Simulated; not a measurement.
## Run report: CH3Cl3OZr, single-point calculation

- system: CH3Cl3OZr, SMILES C[O][Zr]([Cl])([Cl])[Cl]
- method: RKS PBE/def2-mTZVP

Some settings of this run were made unusual or wrong on purpose. The geometry comes from this level: PBE0-D4/def2-TZVP. Figures and captions count atoms from 1; the log counts them from 0 in places.

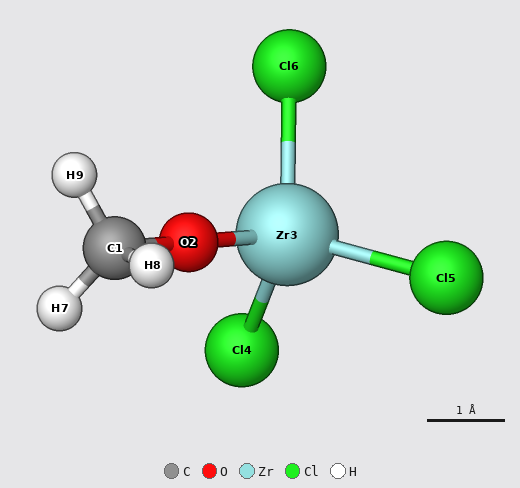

The input geometry (ball-and-stick view, seen at a tilt; atoms are numbered from 1 in the order of the input). Sticks mark near contacts. Bond lengths as drawn: Cl–Zr 2.34 Å, C–H 1.09 Å, C–O 1.40 Å and O–Zr 1.87 Å.

Input
```yaml
crystal:
  periodic: [false, false, false]
  atoms:
    - {symbol: C, position_ang: [0.440659, -1.388853, 0.927106]}
    - {symbol: O, position_ang: [0.085333, -0.265007, 0.176653]}
    - {symbol: Zr, position_ang: [-0.392279, 1.236454, -0.825486]}
    - {symbol: Cl, position_ang: [-1.927666, 0.566426, -2.461836]}
    - {symbol: Cl, position_ang: [1.545716, 2.102795, -1.814577]}
    - {symbol: Cl, position_ang: [-1.355535, 2.805887, 0.621671]}
    - {symbol: H, position_ang: [-0.030867, -2.279288, 0.504489]}
    - {symbol: H, position_ang: [1.525840, -1.515424, 0.911471]}
    - {symbol: H, position_ang: [0.108808, -1.262990, 1.960519]}
basis:
  gaussian: {orbitals: def2-mTZVP, final_grid: {core_spheres: 1, valence_spheres: 1, degree: 1}}
hamiltonian: {xc: {name: PBE}}
output: {forces: true}
```

Run on 4 threads of Arm Neoverse V1, 23 GiB of memory available, shared host.

Launched with:
```bash
dft run in.yaml --threads 4 --pin off --events-out ev --progress --plain --max-ram 11315MiB
```

What the program printed
```
Functional definition: PBE
  name "PBE"
  cite "Perdew, Burke & Ernzerhof, Phys. Rev. Lett. 77, 3865 (1996) doi:10.1103/PhysRevLett.77.3865"
  parent pbe
  parameter kappa = 0.804
  parameter beta = 0.06672455060314922
  exchange = pbe_x(kappa = kappa, mu = beta*pi^2/3)
  correlation = pbe_c(beta = beta)
1476 factors; their error is unknown
mean field evaluation 1: about -41963.1914 eV, gradient 6.9e1 eV
mean field evaluation 2: about -41829.2429 eV, gradient 2.4e2 eV
mean field evaluation 4: about -41971.5278 eV, gradient 2.3e1 eV
mean field evaluation 8: about -41972.8437 eV, gradient 3.7e-1 eV
mean field evaluation 16: about -42013.3469 eV, gradient 7.8e1 eV
mean field evaluation 32: about -42168.7165 eV, gradient 2.4e1 eV
mean field evaluation 64: about -42186.9002 eV, gradient 5.3e0 eV
mean field -42187.03195995 eV, -1550.3448291307 hartree, gradient 1.5e-5 eV, S^2 0.000000; 6 other end points of the search recorded, 0 dependent functions left out
the calculation of the forces begins
reference -42187.03224382 eV, -1550.3448395628 hartree; 40, 40 occupied and 111, 111 virtual orbitals, 1476 factors
Total energy: -42187.03224382 eV, -1550.3448395628 hartree
Atom 0 at     0.440659    -1.388853     0.927106 Å, force    -1.819682    30.452523    -6.217631 eV/Å
Atom 1 at     0.085333    -0.265007     0.176653 Å, force    15.140299   -39.431178    26.918336 eV/Å
Atom 2 at    -0.392279     1.236454    -0.825486 Å, force    -4.447657     5.912057    -5.405585 eV/Å
Atom 3 at    -1.927666     0.566426    -2.461836 Å, force     7.936167    10.149329     6.033618 eV/Å
Atom 4 at     1.545716     2.102795    -1.814577 Å, force     0.877775    -6.873573    -8.013995 eV/Å
Atom 5 at    -1.355535     2.805887     0.621671 Å, force   -10.532035    -4.484017     0.229820 eV/Å
Atom 6 at    -0.030867    -2.279288     0.504489 Å, force    -2.471051     4.504264    -3.527313 eV/Å
Atom 7 at     1.525840    -1.515424     0.911471 Å, force    -0.301214    -1.433619    -6.703453 eV/Å
Atom 8 at     0.108808    -1.262990     1.960519 Å, force    -4.382602     1.204214    -3.313796 eV/Å
Dipole moment:     1.295568    -0.741010     1.822199 e Å
```

Outcome

| quantity | value |
| --- | --- |
| outcome | converged |
| total energy | −42187.0322 eV |
| SCF solution under orbital rotations | stable |
| largest force (length of the vector) | 50.086 eV/Å |
| dipole moment | 11.31 D |
| wall time | 7 s (CPU time 24 s) |
| peak memory | 0.58 GiB |

Diagnosis

The input was spoiled on purpose: grid. The program still converged; that alone doesn't make its numbers results for the intended system.
